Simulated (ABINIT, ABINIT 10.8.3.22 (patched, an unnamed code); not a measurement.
**Quasiparticle gap of BP (P6_3mc) in ABINIT**

Aim: the G0W0 gap of BP (P6_3mc) on LDA, step by step.

Program: ABINIT 10.8.3.22 (patched build). Level of theory: LDA and many-body steps on it, plane waves. Results are calculated unless marked as measured.

### Step 1. The starting structure

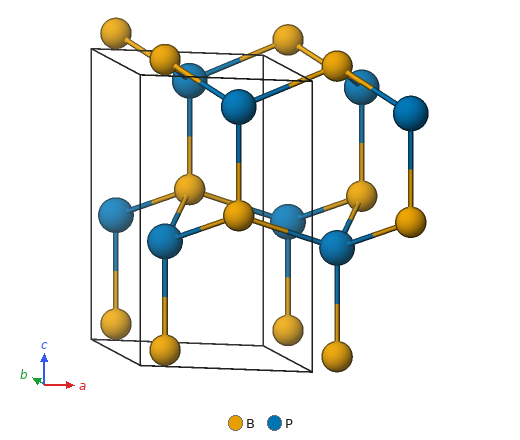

The cell as given, slightly off an axis (boron orange, phosphorus blue). 2×2×1 cells are drawn. Some periodic images of atoms are drawn too.

The cell and positions are those that the Materials Project relaxed with its own functionals (PBE, PBE+U or r2SCAN), kept fixed. This is not the form that BP usually takes at ambient conditions.

### Step 2. Ground state

This step: ABINIT 10.8.3.22 (patched build); DFT, LDA, plane waves, norm-conserving pseudopotentials.

The ground-state density comes first.

File run.abi:

```
acell 3*1.0 Angstrom
rprim 
  3.188315636131 0.000000000018 0.000000000000
  -1.594157818081 2.761162336164 0.000000000000
  0.000000000000 0.000000000000 5.290073530000
ntypat 2
znucl 5 15
natom 4
typat 1 1 2 2
xred 
  0.666666666667 0.333333333333 0.500407340000
  0.333333333333 0.666666666667 0.000407340000
  0.666666666667 0.333333333333 0.874592660000
  0.333333333333 0.666666666667 0.374592660000
pp_dirpath "pseudos"
pseudos "B.upf, P.upf"
ecut 34
ngkpt 6 6 4
nshiftk 1
shiftk 0 0 0
kptopt 1
chksymbreak 0
nband 14
occopt 1
tolvrs 1e-10
nstep 60
prtwf 0
optforces 0
optstress 0
indata_prefix "in"
outdata_prefix "out"
tmpdata_prefix "tmp"
```

On the command line:

```sh
abinit run.abi > log
```

Numbers of over 12 decimals in the logs are rounded to 6 here.

Output:

```text
.Version 10.8.3.22 of ABINIT. v10.8.2 released Aug 2026.

 Symmetries : space group P6_3 m c (#186); Bravais hP (primitive hexag.)
================================================================================
 Values of the parameters that define the memory need of the present run
     intxc =       0    ionmov =       0      iscf =       7    lmnmax =       6
     lnmax =       6     mgfft =      54  mpssoang =       3    mqgrid =    3001
     natom =       4  nloc_mem =       1    nspden =       1   nspinor =       1
    nsppol =       1      nsym =      12    n1xccc =    2501    ntypat =       2
    occopt =       1   xclevel =       1
-    mband =          14        mffmem =           1         mkmem =          21
       mpw =        2997          nfft =       55296          nkpt =          21
================================================================================
  Rough estimation (10% accuracy) of disk space for files :
================================================================================

--------------------------------------------------------------------------------
------------- Echo of variables that govern the present computation ------------
--------------------------------------------------------------------------------
 -outvars: echo values of preprocessed input variables --------
            acell      1.8897261259E+00  1.8897261259E+00  1.8897261259E+00 Bohr

      chksymbreak           0
             ecut      3.40000000E+01 Hartree
-          fftalg         112

              ixc       -1012
              kpt      0.00000000E+00  0.00000000E+00  0.00000000E+00
                       1.66666667E-01  0.00000000E+00  0.00000000E+00
                       3.33333333E-01  0.00000000E+00  0.00000000E+00
                       5.00000000E-01  0.00000000E+00  0.00000000E+00
                       1.66666667E-01  1.66666667E-01  0.00000000E+00
                       3.33333333E-01  1.66666667E-01  0.00000000E+00
                       3.33333333E-01  3.33333333E-01  0.00000000E+00
                       0.00000000E+00  0.00000000E+00  2.50000000E-01
                       1.66666667E-01  0.00000000E+00  2.50000000E-01
   [... 10 further rows ...]
                       3.33333333E-01  1.66666667E-01  5.00000000E-01
                       3.33333333E-01  3.33333333E-01  5.00000000E-01
         kptrlatt        6    0    0      0    6    0      0    0    4
          kptrlen      3.61502601E+01
P           mkmem          21
            natom           4
            nband          14
            ngfft          32      32      54
             nkpt          21
            nstep          60
             nsym          12
           ntypat           2
              occ      2.000000  2.000000  2.000000  2.000000  2.000000  2.000000
                       2.000000  2.000000  0.000000  0.000000  0.000000  0.000000
                       0.000000  0.000000
        optforces           0
        optstress           0
            prtwf           0
            rprim      3.1883156361E+00  1.8000000000E-11  0.0000000000E+00
[...]
spgroup         186

           tolvrs      1.00000000E-10

             xred      6.6666666667E-01  3.3333333333E-01  5.0040734000E-01
[...]
znucl        5.00000   15.00000

================================================================================

 chkinp: Checking input parameters for consistency.

================================================================================
== DATASET  1 ==================================================================
-   mpi_nproc: 1, omp_nthreads: -1 (-1 if OMP is not activated)

--- !DatasetInfo
iteration_state: {dtset: 1, }
dimensions: {natom: 4, nkpt: 21, mband: 14, nsppol: 1, nspinor: 1, nspden: 1, mpw: 2997, }
cutoff_energies: {ecut:  34.0, pawecutdg:  -1.0, }
electrons: {nelect:   1.60000000E+01, charge:   0.00000000E+00, occopt:   1.00000000E+00, tsmear:   1.00000000E-02, }

 Real(R)+Recip(G) space primitive vectors, cartesian coordinates (Bohr,Bohr^-1):
 R(1)=  6.0250434  0.0000000  0.0000000  G(1)=  0.1659739  0.0958251  0.0000000
 R(2)= -3.0125217  5.2178406  0.0000000  G(2)=  0.0000000  0.1916502  0.0000000
 R(3)=  0.0000000  0.0000000  9.9967902  G(3)=  0.0000000  0.0000000  0.1000321
 Unit cell volume ucvol=  3.1427625E+02 bohr^3
 Angles (23,13,12)=  9.00000000E+01  9.00000000E+01  1.20000000E+02 degrees

 getcut: wavevector=  0.0000  0.0000  0.0000  ngfft=  32  32  54
         ecut(hartree)=     34.000   => boxcut(ratio)=   2.02342

--- Pseudopotential description ------------------------------------------------
- B Generated using ONCVPSP code by D. R. Hamann
-  5.00000   3.00000  180309                  znucl, zion, pspdat
12 -1012 1 -1 1498                            pspcod,pspxc,lmax,lloc,mmax
     nproj     2     2     0
  pspatm : epsatm=    3.19369156
         --- l  ekb(1:nproj) -->
[...]
pspatm: atomic psp has been read  and splines computed

- P Generated using ONCVPSP code by D. R. Hamann
- 15.00000   5.00000  180309                  znucl, zion, pspdat
12 -1012 2 -1 1298                            pspcod,pspxc,lmax,lloc,mmax
     nproj     2     2     2
  pspatm : epsatm=    7.03163270
         --- l  ekb(1:nproj) -->
[...]
pspatm: atomic psp has been read  and splines computed

   3.27210376E+02                                ecore*ucvol(ha*bohr**3)
--------------------------------------------------------------------------------

_setup2: Arith. and geom. avg. npw (full set) are    2977.063    2977.047

================================================================================

--- !BeginCycle
iteration_state: {dtset: 1, }
solver: {iscf: 7, nstep: 60, nline: 4, wfoptalg: 0, }
tolerances: {tolvrs: 1.00E-10, }

     iter   Etot(hartree)      deltaE(h)  residm     vres2
 ETOT  1  -19.827156507238    -1.983E+01 5.369E-02 1.878E+02
 ETOT  2  -19.877764824119    -5.061E-02 1.977E-02 3.729E+01
 ETOT  3  -19.888714686027    -1.095E-02 2.617E-03 4.164E-01
 ETOT  4  -19.888810480977    -9.579E-05 9.838E-04 4.686E-03
 ETOT  5  -19.888810859503    -3.785E-07 1.262E-04 2.635E-05
 ETOT  6  -19.888810861572    -2.069E-09 4.007E-05 1.696E-07
 ETOT  7  -19.888810861593    -2.121E-11 3.982E-05 1.228E-09
 ETOT  8  -19.888810861593     1.315E-13 3.483E-05 1.236E-11

 At SCF step    8       vres2   =  1.24E-11 < tolvrs=  1.00E-10 =>converged.

--- !ResultsGS
iteration_state: {dtset: 1, }
comment   : Summary of ground state results
lattice_vectors:
- [  6.0250434,   0.0000000,   0.0000000, ]
- [ -3.0125217,   5.2178406,   0.0000000, ]
- [  0.0000000,   0.0000000,   9.9967902, ]
lattice_lengths: [   6.02504,    6.02504,    9.99679, ]
lattice_angles: [ 90.000,  90.000, 120.000, ] # degrees, (23, 13, 12)
lattice_volume:   3.1427625E+02
convergence: {deltae:  1.315E-13, res2:  1.236E-11, residm:  3.483E-05, diffor:  0.000E+00, }
etotal    :  -1.98888109E+01
entropy   :   0.00000000E+00
fermie    :   2.79400463E-01
cartesian_stress_tensor: null
pressure_GPa: null
xred      :
- [  6.6667E-01,   3.3333E-01,   5.0041E-01,  B]
- [  3.3333E-01,   6.6667E-01,   4.0734E-04,  B]
- [  6.6667E-01,   3.3333E-01,   8.7459E-01,  P]
- [  3.3333E-01,   6.6667E-01,   3.7459E-01,  P]
cartesian_forces: null
force_length_stats: {min: null, max: null, mean: null, }

 Integrated electronic density in atomic spheres:
 ------------------------------------------------
 Atom  Sphere_radius  Integrated_density
[...]
4        2.00000          2.93759312
================================================================================

 ----iterations are completed or convergence reached----

 Mean square residual over all n,k,spin=   21.375E-08; max=  34.828E-06
 reduced coordinates (array xred) for    4 atoms
       0.666666666667      0.333333333333      0.500407340000
       0.333333333333      0.666666666667      0.000407340000
       0.666666666667      0.333333333333      0.874592660000
       0.333333333333      0.666666666667      0.374592660000
 rms dE/dt=  0.0000E+00; max dE/dt=  0.0000E+00; dE/dt below (all hartree)
    1       0.000000000000      0.000000000000      0.000000000000
    2       0.000000000000      0.000000000000      0.000000000000
    3       0.000000000000      0.000000000000      0.000000000000
    4       0.000000000000      0.000000000000      0.000000000000

 cartesian coordinates (angstrom) at end:
    1      1.594158     0.920387     2.647192
    2     -1.033e-11     1.840775     0.00215486
    3      1.594158     0.920387     4.626659
    4     -1.033e-11     1.840775     1.981623
 length scales=  1.889726125908  1.889726125908  1.889726125908 bohr
              =  1.000000000000  1.000000000000  1.000000000000 angstroms
 prteigrs : about to open file out_EIG
 Fermi (or HOMO) energy (hartree) =   0.27940   Average Vxc (hartree)=  -0.40646
 Eigenvalues (hartree) for nkpt=  21  k points:
 kpt#   1, nband= 14, wtk=  0.00694, kpt=  0.0000  0.0000  0.0000 (reduced coord)
  -0.29922   -0.18008   -0.06422    0.20195    0.20195    0.26336    0.27940    0.27940
   0.37971    0.37971    0.39606    0.39734    0.49041    0.49041
 prteigrs : prtvol=0 or 1, do not print more k-points.

--- !EnergyTerms
iteration_state     : {dtset: 1, }
comment             : Components of total free energy in Hartree
kinetic             :  9.34439724051401E+00
hartree             :  1.27885844224479E+00
xc                  : -6.64642649999429E+00
Ewald energy        : -2.09813750347438E+01
psp_core            :  1.04115528193776E+00
local_psp           : -6.07266619318687E+00
non_local_psp       :  2.14724590163517E+00
total_energy        : -1.98888108615932E+01
total_energy_eV     : -5.41202114328075E+02
band_energy         :  4.85937099488493E-01

== END DATASET(S) ==============================================================
================================================================================

 -outvars: echo values of variables after computation  --------
           etotal     -1.9888810862E+01
            nband          14
             nkpt          21
          spgroup         186
 [... the other variables as echoed above ...]

 Calculation completed.
```

Run time: 30 s. Hardware: 1 MPI rank of Arm Neoverse N1, shared host; peak memory 0.07 GiB.

Numbers from this step:

```yaml
total_energy: -541.2021 eV
gap: 0.9249 eV
k_of_the_valence_top: 0, 0, 0
k_of_the_conduction_bottom: 0.3333, 0.3333, 0
least_direct_gap: 2.730 eV
```

The gap is indirect, with the least direct gap 1.80 eV higher.

(Continued in part 2 of 3.)

[Paths, hosts, dates, memory and timing lines, banners, echoed tables and standing remarks are left out of the program output.]

[Logs are printed without paths, hosts, clocks, repeated set-up lines and the standing remarks that a program may print on its own settings, such as how far it seeks lower states.]

[Runs of the session that timed out or met a known fault of the program may be left out.]

[Hosts, paths, dates, database ids (printed as entryN), source tags and the programs' standing remarks are cut or masked in the printed files.]

[G0W0 gaps are taken among the corrected bands and points alone; a level outside them can change the order at an edge.]

[Where the unnamed code stands beside ABINIT at settings called matched, ABINIT's density can come from a denser mesh and the files from another edition; pairs whose starting gaps differed by over 0.03 eV were left out, so agreement reads better than it is.]
